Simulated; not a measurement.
# Charge state +1 of Zr_Al in AlN (P6_3mc), part 2 of 2

One charge state (+1) of a substitutional impurity in AlN (P6_3mc), run in a cell of 72 host atoms with 1 Al taken out and 1 Zr put in.

Plane-wave PAW DFT, r2SCAN; relaxation and single points of a defect supercell at fixed charge in a uniform background.

So far: The structure; Relaxation, r2SCAN.

### 3. Single point on the relaxed structure

Level of this step: plane-wave PAW DFT, r2SCAN; single point of a charged defect supercell on the structure relaxed with r2SCAN; PAW set soft_1.

Defect states can disperse in a cell of this size, so the energy is taken again at a 2×2×2 shifted mesh, on the relaxed structure. This run also reports how far each state near the gap is spread.

The sampling is now a 2×2×2 shifted mesh.

qp1.point/input.yaml

```yaml
crystal:
  checkpoint: "../qp1.relax.run"
  host: checkpoint
total_charge: 1
basis:
  ecutwfc: 500
  xc_grid: 2
hamiltonian:
  xc: r2scan
  pseudopotentials: { kind: paw, paw: { folder: soft_1 } }
kpoints:
  mp_grid: { grid: [2, 2, 2], shift: [0.5, 0.5, 0.5] }
scf:
  occupations: { method: fermi_dirac, width: 0.01 }
  max_iter: 80
output:
  forces: true
  eigenvalues: true
  charged_corrections:
    epsilon: [4.49, 4.49, 4.72]
    static_epsilon: [8.15, 8.15, 9.65]
    defect_position: [0.444444, 0.555556, 0.499602]
  eigenstates: { localisation: true }
  populations: true
  band_densities: [{ bands: [v1, v1] }, { bands: [c1, c1] }]
  write_density: true
  write_potential: true
  volumetric_format: npy
  elf: true
checkpoint:
  read: "../qp1.relax.run"
  write: "../qp1.point.run"
  compress: false
  write_wavefunctions: false
  write_every: 100000
```

Started as:

```bash
> dft run input.yaml --threads 4 --pin off --max-ram 7536MiB --backend cpu --events-out ev --progress --plain --runs-dir out
```

Numbers of over 12 decimals in the logs are rounded to 6 here.

Output:

```text
[...]
crystal.checkpoint: the structure is that of <dir>, a `relax` run, at its step 7: its result, under r2scan at a charge of 1 e; 72 atoms read, 0 with a starting moment; crystal.structure_sha256 for this input is
[...]
Crystal: 72 atoms, lattice volume = 748.907 Å³
Basis set: ecut = 500 eV, 18913 PW (Γ), exchange–correlation on 144×144×150 points (8 copies of the dense FFT grid, shifted against one another)
Bands: 220, of which v1, the nominal top of the filled ones, is band 148 counted from 1 (147 counted from 0)
Symmetry: 1 space group operations
[...]
k-points: 4 of 8 (time reversal used)
[...]
SCF iter   6: F=-37088.789726 eV  HF=-37088.789726 eV  |F-HF|=4.15e-10  |Δ(HF+E_count)|=   4.52e-8  Δρ=2.80e-6  dr2=4.54e-8  dr2_τ=9.27e-9  ethr=3.38e-11  ⟨swp⟩=10.8  Hψ=6357  notcnv=0
SCF 1 converged in 6 iterations: F = -37088.789726 eV  dr2 = 4.54e-8
[...]
SCF converged after 6 iterations
Free energy (F): -37088.789726 eV
[...]
Internal energy: -37088.789726 eV  (E = F + TS)
E sigma→0 (E₀):  -37088.789726 eV
Fermi energy:    9.430622 eV
[...]
--- Forces (eV/Å), atoms counted from 1 ---
  atom   1  Al     0.02454129    -0.01648230    -0.02356234
  atom   2  Al     0.01709411     0.01853386     0.00672504
  [... 8 atoms left out ...]
  atom  11  N      0.06927008    -0.05812844     0.03332300
  [... 1 atom left out ...]
  atom  13  Al     0.03553106    -0.01585076    -0.01742516
  [... 20 atoms left out ...]
  atom  34  Zr    -0.10671740     0.06618605    -0.05987353
  atom  35  N      0.06595572    -0.03547370     0.01528456
  atom  36  N     -0.05014992     0.02906821     0.03581775
  atom  37  Al     0.02339125    -0.01402675    -0.03060654
  [... 2 atoms left out ...]
  atom  40  N     -0.04430598     0.01786646     0.03150551
  atom  41  Al     0.03596694    -0.01042423    -0.03375732
  [... 1 atom left out ...]
  atom  43  N      0.08573565    -0.02921248     0.02642529
  [... 1 atom left out ...]
  atom  45  Al     0.03369155    -0.02093853    -0.02056011
  [... 27 atoms left out ...]
  max |Σ_I F_I| component: 5.28e-3 eV/Å
[...]
F Makov-Payne    = n/a  (the rows are of the electrons' constant alone; dft place-levels tells what screens the charge)
[...]
--- Band table (eV) ---
[...]
[... further k-points left out ...]
--- Löwdin populations: 72 sites ---
  site symbol       q [e]
     0     Al      1.8529
     1     Al      1.8683
  [... 8 atoms left out ...]
    10      N      5.9475
  [... 1 atom left out ...]
    12     Al      1.8726
  [... 20 atoms left out ...]
    33     Zr     10.6959
    34      N      5.9447
    35      N      6.0495
    36     Al      1.8726
  [... 2 atoms left out ...]
    39      N      5.9555
    40     Al      1.8649
  [... 1 atom left out ...]
    42      N      5.9473
  [... 1 atom left out ...]
    44     Al      1.8725
  [... 27 atoms left out ...]
  spilling = 0.008075 (of n_electrons = 296.000000)
--- Band densities, each state counted as filled ---
  window                                       electrons  max residual (eV)  cut levels
  bands: [v1, v1]                               2.000000             2.3e-9           0
  bands: [c1, c1]                               2.000000             8.2e-5           0
```

Wall time 71 s (4 threads of Arm Neoverse V2, shared host); peak memory 4 GiB.

Reading the cycles: dr2 is the Hartree energy of the density residual (eV), the measure of convergence; HF is the Harris–Foulkes estimate of the energy, which meets the free energy F at convergence.

Under r2SCAN at a 2×2×2 shifted mesh the largest force component on this structure is 0.11 eV/Å, so it isn't at rest in these settings.

States next to the filling edge at the first k-point, on the run's own zero (eigenstates.tsv). The participation number counts the atoms that a state is spread over, of 72; bands count from 0.

```tsv
spin	band	energy (eV)	occupation	participation	largest share on	share
both	142	6.622	2.00	39.0	N39	0.05
both	143	6.684	2.00	35.9	N35	0.07
both	144	6.805	2.00	39.5	N31	0.05
both	145	6.814	2.00	39.7	N36	0.05
both	146	6.879	2.00	38.8	N31	0.04
both	147	6.973	2.00	42.3	N24	0.04
both	148	11.900	0.00	3.7	Zr34	0.50
both	149	11.956	0.00	3.7	Zr34	0.50
both	150	12.222	0.00	7.1	Zr34	0.34
both	151	12.493	0.00	6.3	Zr34	0.37
both	152	12.868	0.00	13.7	Zr34	0.24
```

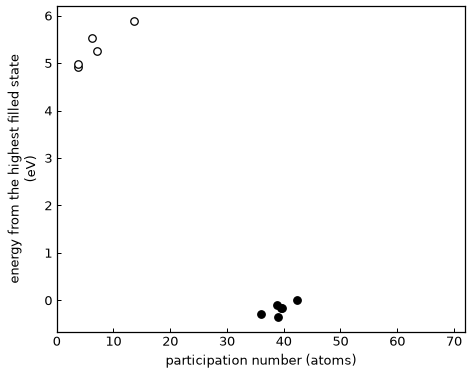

States next to the filling edge at the first k-point: energy against spread. Filled marks are occupied, open marks empty.

Under r2SCAN at the first k-point of a 2×2×2 shifted mesh, the highest filled state is spread over 42 of 72 atoms, and the lowest empty one, 4.93 eV above it, is spread over 4 of 72 atoms.

Löwdin populations of the atoms near the centre, and their excess over far atoms of the same element, which can also hold differences between inequivalent host sites (the log counts sites from 0):

```tsv
atom	distance from the centre (Å)	electrons	excess
Zr34	0.05	10.696	-
N40	2.01	5.956	-0.110
N43	2.04	5.947	-0.118
N11	2.04	5.947	-0.118
N35	2.05	5.945	-0.121
N36	3.00	6.049	-0.016
Al45	3.13	1.872	0.018
Al13	3.14	1.873	0.019
```

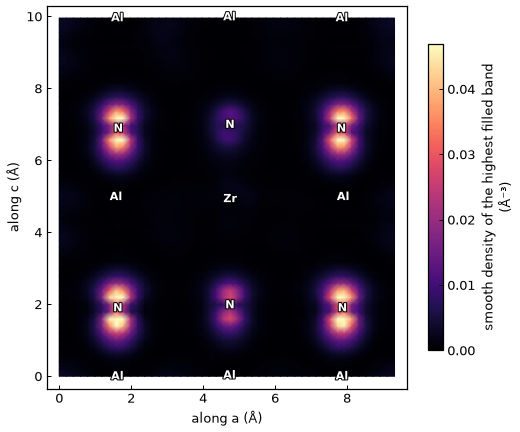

Smooth density of the highest filled band in the ac plane at fractional y = 0.556, through the centre, with atoms of Al and N and Zr within 0.45 Å of it.

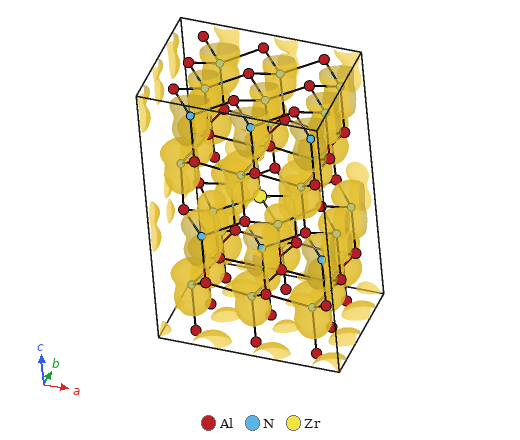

Surface of smooth density of the highest filled band = 0.0051 Å⁻³, which holds about 70 % of the integral of its size.

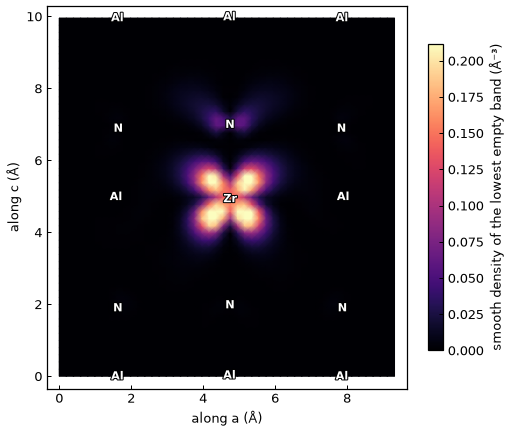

Smooth density of the lowest empty band in the ac plane at fractional y = 0.556, through the centre, with atoms of Al and N and Zr within 0.45 Å of it.

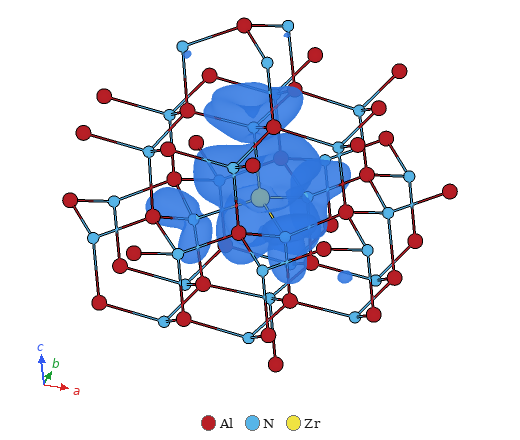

Surface of smooth density of the lowest empty band = 0.012 Å⁻³, which holds about 70 % of the integral of its size. Atoms within 5.5 Å of the centre are drawn.

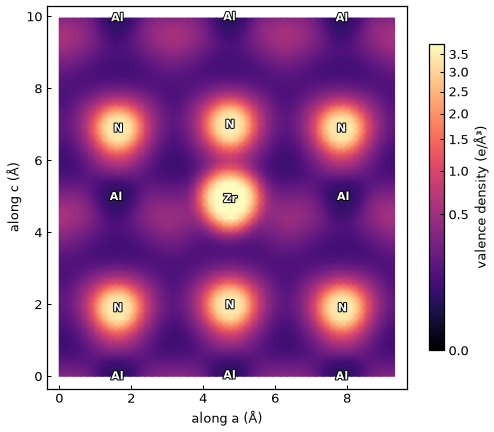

Valence density in the ac plane at fractional y = 0.556, through the centre, with atoms of Al and N and Zr within 0.45 Å of it. It is the smooth field of the valence electrons, not physical close to the nuclei. The colour scale is stretched toward low values.

From the caveats of place-levels on the r2SCAN run of this state at a 2×2×2 shifted mesh, each cut to its opening words:

- charge +1: its displacements don't fall off away from the defect: farther atoms stand 0.013 Å off the host's places

### 4. Outcome

| Item | Value |
| --- | --- |
| charge | +1 |
| total moment | none, the run has no spin polarisation |
| energy gained in the first finished relaxation of this state as set up | 3.97 eV, from the randomly displaced start |
| largest displacement from the ideal sites | 0.16 Å |
| neighbours of Zr34 | N 2.02, N 2.03, N 2.03, N 2.06, N 2.95, Al 3.10, Al 3.10, Al 3.10, Al 3.15, Al 3.15, Al 3.16, Al 3.16 Å |
| correction by place-levels, image charge and alignment (r2SCAN) | 0.56 eV |
| move of Zr34 off its site | 0.06 Å |
| highest filled state at the first k-point | spread over 42 of 72 atoms |
| lowest empty state at the first k-point | 4.93 eV above it, spread over 4 of 72 atoms |

What this shows: At charge +1 the cell relaxes by 3.97 eV from its start (a figure that depends in part on that start) in its first finished relaxation; after the last one (r2SCAN) atoms stand up to 0.16 Å from the ideal sites; at the first k-point the highest filled state is spread over 42 of 72 atoms and the lowest empty one lies 4.93 eV above it. place-levels (r2SCAN) holds charge +1 at 0 μB, and puts (+1/0) at 4.14 eV above the valence top, with a gap of 4.88 eV. The energy fell by 3.972 eV from the randomly displaced start; against the sites as typed, N35 ends farthest off, by 0.16 Å, once the mean shift is taken out. Against a neutral run at the same places, place-levels reads the difference in charge as narrow (1.08 Å where it is widest against the cell, wide from 1.40 Å); the carrier so read can be that of either run. What this leaves open: r2SCAN makes the gap too small and tends to spread out bound carriers; force components of up to 0.11 eV/Å remain in a run at the final settings.

[Logs are printed without paths, hosts, clocks, repeated set-up lines and the standing remarks that a program may print on its own settings, such as how far it seeks lower states.]

[Hosts, paths, dates, database ids (printed as entryN), source tags and the programs' standing remarks are cut or masked in the printed files.]

[A defect's name tells the site on which it was built; relaxed atoms can leave that site.]

[For some hosts the program warned that the k-mesh of the response run may be too coarse for force constants and the static dielectric constant; such warnings are not shown here.]
